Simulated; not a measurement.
System: SrB2Rh2.

Space group Fddd; the calculation finds a residual pressure of about −2 GPa at this fixed cell.

The calculation's input:

```
crystal:
  lattice:
    - [2.9945, 4.6995, 0.0]
    - [2.9945, -4.6995, 0.0]
    - [-2.9945, 0.0, -5.336]
  atoms:
    - { symbol: Sr, position: [0.75, 0.25, 0.5] }
    - { symbol: Sr, position: [0.5, 0.5, 0.0] }
    - { symbol: B, position: [0.078, 0.922, 0.5] }
    - { symbol: B, position: [0.422, 0.578, 0.5] }
    - { symbol: B, position: [0.172, 0.828, 0.0] }
    - { symbol: B, position: [0.828, 0.172, 0.0] }
    - { symbol: Rh, position: [0.3801, 0.8801, 0.7602] }
    - { symbol: Rh, position: [0.1199, 0.6199, 0.2398] }
    - { symbol: Rh, position: [0.8699, 0.8699, 0.7398] }
    - { symbol: Rh, position: [0.1301, 0.1301, 0.2602] }
basis:
  ecutwfc: 420
  fft_grid_basis: typed
kpoints:
  mp_grid: { grid: [8, 8, 8] }
hamiltonian:
  xc: pbesol
  pseudopotentials: { kind: paw }
scf:
  occupations: { method: gaussian, width: 0.05 }
output:
  forces: true
  stress: true
  eigenvalues: true
  bader: true
  write_density: true
  volumetric_format: npy
  elf: true
```

Run with:

```sh
dft run input.yaml --threads 2 --pin off --max-ram 4096MiB --backend cpu --events-out ev --progress --plain --runs-dir out
```

The picture shows the conventional cell (a = 5.99 Å, b = 9.40 Å, c = 10.67 Å, α = 90.00°, β = 90.00°, γ = 90.00°).

Method: DFT PBEsol, scalar-relativistic, plane waves, PAW.

### How does the converged density differ from a superposition of free atoms?

B–Rh (2.10 Å): Δρ is +0.11 e/Å³ at the midpoint (close to a masked core, so read it with care).
- Rh–Rh (2.78 Å): Δρ is +0.05 e/Å³ at the midpoint.
- Rh–Sr (3.07 Å): Δρ is +0.009 e/Å³ at the midpoint.
- B–Sr (3.08 Å): Δρ is about zero at the midpoint, so little or no bond charge builds up halfway.
- Over the whole cell, outside the masked cores, the largest gain, 0.15 e/Å³, lies 0.8 Å from a boron nucleus and 1.3 Å from a rhodium one, and the largest loss lies at the edge of the masked core of Rh.
- In all about 0.22 e an atom is rearranged against the free atoms.
- Bader charges: Sr +1.36, B −0.09 and Rh −0.59 e. Among metals such charges hang on how the charge between the atoms is shared out.

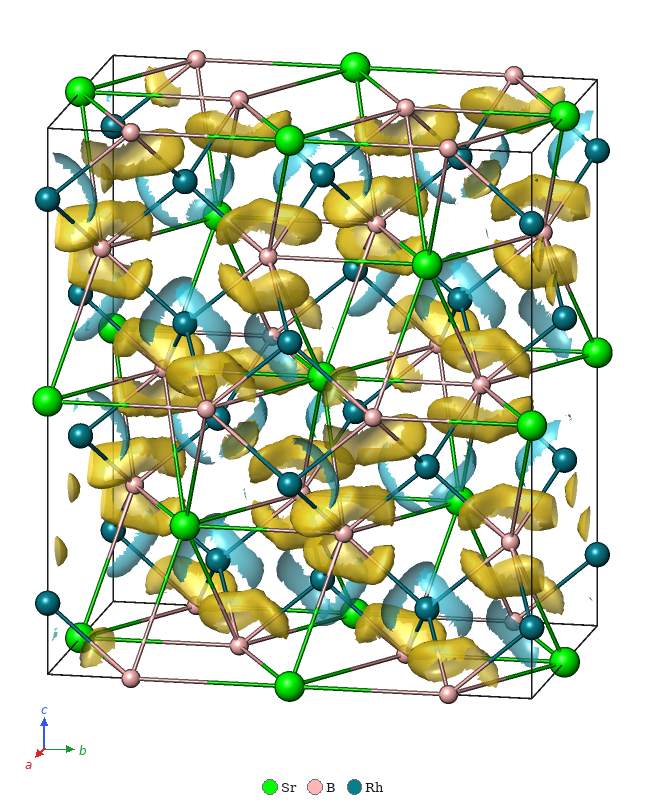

Computed deformation density: yellow surfaces at +0.08 and cyan ones at −0.08 e/Å³, in the conventional cell seen slightly off an axis (the regions close to the nuclei are left out).

Cores are masked to 1.0 Å (Sr), 0.7 Å (B) and 0.9 Å (Rh).

In a PAW calculation such maps are meaningful between the atoms, not at the nuclei.

A run of the calculation behind this (10 atoms in its input) took 57 s (wall time) on 2 threads of Arm Neoverse V2, with a peak memory of 0.82 GiB. The host was shared, and the program was a development build.
